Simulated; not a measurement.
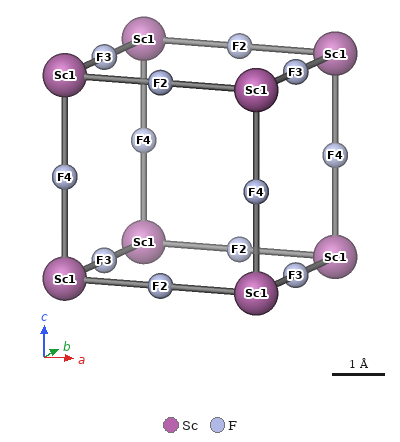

Fig. 1: The input geometry (ball-and-stick view of the cell of the calculation, seen slightly off an axis; atoms are numbered from 1 in the order of the input). Near neighbours in the crystal (not all of them lie inside the picture): Sc has 6 F at 2.01 Å; F has 2 Sc at 2.01 Å.

Run report: ScF3, single-point calculation

System: ScF3 (4 atoms in the cell).
Method: DFT, PBE, plane waves, PAW, no spin polarisation.

The structure derives from an entry of the Crystallography Open Database. Figures and captions count atoms from 1; the log counts them from 0 in places.

### The input
```yaml
crystal:
  lattice:
    - [2.842395316371, 1.641057701033, 2.324508368712]
    - [-2.842395316371, 1.641057701033, 2.324508368712]
    - [0.0, -3.282115402117, 2.324508368676]
  atoms:
    - { symbol: Sc, position: [0.0, 0.0, 0.0] }
    - { symbol: F, position: [0.5, -0.0001751525, 1.0001751525] }
    - { symbol: F, position: [1.0001751525, 0.5, -0.0001751525] }
    - { symbol: F, position: [-0.0001751525, 1.0001751525, 0.5] }
basis:
  ecutwfc: "450 eV"
  ecutrho_ratio: 4
kpoints:
  mp_grid: { grid: [4, 4, 4] }
hamiltonian:
  xc: pbe
scf:
  occupations: { method: gaussian, width: 0.05 }
output:
  forces: true
  stress: true
```

Run on 4 threads of Arm Neoverse V2, 24 GiB of memory available, shared host.

Launch command:
```bash
dft run input.yaml --threads 4 --pin off --max-ram 9216MiB --backend cpu --events-out ev --progress --plain --runs-dir out
```

### Output
```
Engine: dft, aarch64-unknown-linux-gnu
Pseudopotentials: kind: paw
Pseudopotential: Sc, paw, valence charge 11, recommended cutoff 420 eV (normal), Sc.paw
Pseudopotential: F, paw, valence charge 7, recommended cutoff 420 eV (normal), F.paw
Functional definition: PBE
  parameter kappa = 0.804
  parameter beta = 0.06672455060314922
  exchange = pbe_x(kappa = kappa, mu = beta*pi^2/3)
  correlation = pbe_c(beta = beta)
Crystal: 4 atoms, lattice volume = 65.057 Å³
Basis set: ecut = 450 eV, 1365 PW (Γ), exchange–correlation on 60×60×60 points (8 copies of the dense FFT grid, shifted against one another)
Bands: 20, of which v1, the nominal top of the filled ones, is band 16 counted from 1 (15 counted from 0)
Symmetry: 6 space group operations
Space group: R32 (ITA 155), of the structure as read, at distance tolerance 4.0e-5 Å
k-points: 13 of 64 (time reversal used)
Non-local potential: Sc, projectors of the file, l = 0: 3, l = 1: 2, l = 2: 3, l = 3: 1
Non-local potential: F, projectors of the file, l = 0: 2, l = 1: 2, l = 2: 1
PAW form: soft (Blöchl's): semilocal exchange-correlation on the pseudo side does not see the compensation charge
PAW one-centre angular grid: Sc, 590 points (default); XC on 64 Gauss nodes
PAW one-centre angular grid: F, 110 points (default); XC on 64 Gauss nodes
Initial density: superposition of atomic densities (neutral atoms: chi_scale 0, normalization atom), corrected by the library's trained network
Initial wavefunctions: pseudopotential atomic-orbital guess
Functional: x = pbe(κ = 0.804, μ = 0.2195149727645171), c = pbe(β = 0.06672455060314922)
SCF iter   1: F=—  HF=-4568.453539 eV  |F-HF|=—  |Δ(HF+E_count)|=         —  Δρ=9.30e-4  dr2=1.03e-4  ethr=1.77e-3  ⟨swp⟩=5.7  Hψ=1142  notcnv=0
preconditioner: auto → Resta (q_TF=auto, 2.424 Å⁻¹)  ε∞=3.1  [insulator: Δε(μ)=6.302 eV  Ē_g=17.209 eV  σ=0.050 eV  W_gap=1.00  n_scr=18 (ndim 8)  ℏωp=25.2 eV  f_vac=0.293  D(μ)=0.00/eV (n_scr^D=0)  ε∞_Penn≈3.1]
SCF iter   2: F=—  HF=-4568.453900 eV  |F-HF|=—  |Δ(HF+E_count)|=   3.62e-4  Δρ=4.56e-4  dr2=4.11e-5  ethr=3.23e-7  ⟨swp⟩=2.3  Hψ=592  notcnv=0
SCF iter   3: F=—  HF=-4568.454996 eV  |F-HF|=—  |Δ(HF+E_count)|=   1.10e-3  Δρ=2.11e-4  dr2=9.60e-6  ethr=1.28e-7  ⟨swp⟩=2.4  Hψ=436  notcnv=0
SCF iter   4: F=—  HF=-4568.455018 eV  |F-HF|=—  |Δ(HF+E_count)|=   2.16e-5  Δρ=2.44e-5  dr2=6.20e-7  ethr=3.00e-8  ⟨swp⟩=2.0  Hψ=395  notcnv=0
iter 5 did not close the SCF: its close was put off for the readings that it lacked (scf_convergence_deferred on its scf_iter line)
SCF iter   5: F=-4568.455018 eV  HF=-4568.455018 eV  |F-HF|=7.34e-8  |Δ(HF+E_count)|=   8.37e-8  Δρ=8.61e-6  dr2=7.14e-8  ethr=1.94e-9  ⟨swp⟩=2.6  Hψ=409  notcnv=0
SCF iter   6: F=-4568.455018 eV  HF=-4568.455018 eV  |F-HF|=4.41e-9  |Δ(HF+E_count)|=   5.92e-8  Δρ=2.73e-6  dr2=3.10e-9  ethr=2.23e-10  ⟨swp⟩=2.0  Hψ=869  notcnv=0
SCF 1 converged in 6 iterations: F = -4568.455018 eV  dr2 = 3.10e-9
  greatest PAW one-centre occupation: 0.998 electrons in one spin orbital (limit 2), on the Sc atom at site 0 (counted from 0), in its partial waves of l = 0
```

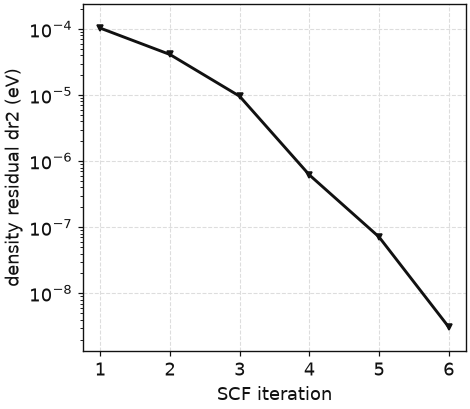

Fig. 2: Convergence of the self-consistent field: density residual dr2 against the SCF iteration. The residual falls at every step.

```
SCF converged after 6 iterations
Free energy (F): -4568.455018 eV
Harris-Foulkes:  -4568.455018 eV  (|F-HF|=4.41e-9)
Internal energy: -4568.455018 eV  (E = F + TS)
E sigma→0 (E₀):  -4568.455018 eV
Fermi energy:    2.878707 eV
--- Per-component energies (eV) ---
  E_band       = -391.097398
  E_kinetic    = 882.010665
  E_local      = -3378.818441  (includes V_loc(G=0)·N_el)
  E_nonlocal   = 297.464666
  E_hartree    = 1278.710343
  E_xc         = -345.148788
  E_vxc        = -437.747945  (∫ρ·V_xc dr)
  E_paw        = -1555.522961  (= ΣΔE_a)
  E_vpaw       = -311.434191  (= ΣTr[D̂ρ^β])
  E_aug_tail   = 0.006192  (compensation charges beyond the density's cutoff)
  E_ewald      = -1747.156693
  E_smearing   = -0.000000  (= −TS)
  E_closure    = -0.000000  (closes the sum)
  Σ components = -4568.455018   (vs F -4568.455018, Δ=0.00e0)
--- Forces (eV/Å), atoms counted from 1 ---
  atom   1  Sc     0.00000000    -0.00000000     0.00000000
  atom   2  F     -0.00050130     0.00086827     0.00000000
  atom   3  F     -0.00050130    -0.00086827    -0.00000000
  atom   4  F      0.00100259     0.00000000    -0.00000000
  max |Σ_I F_I| component: 1.00e-19 eV/Å
--- Stress (GPa, compression-positive) ---
        2.962210      -0.000000      -0.000000
       -0.000000       2.962210       0.000000
       -0.000000       0.000000       2.907336
  P = ⅓ Tr σ = 2.9439 GPa (29.439 kbar)
```

### Results in brief

| quantity | value |
| --- | --- |
| outcome | converged |
| space group (tolerance 0.01 Å) | Pm-3m (221) |
| electrons treated | 32 |
| free energy | −4568.4550 eV |
| Fermi energy | 2.879 eV |
| pressure | 2.94 GPa |
| largest force (length of the vector) | 0.001 eV/Å |
| wall time | 0.54 s (CPU time 1.6 s) |
| peak memory | 0.33 GiB |

### Notes

Settings chosen away from the usual ones: kpoints.mp_grid.grid = [4, 4, 4], basis.ecutwfc = "450 eV". These settings are looser than, or depart from, a standard set-up, so the numbers are not reference values for this system.
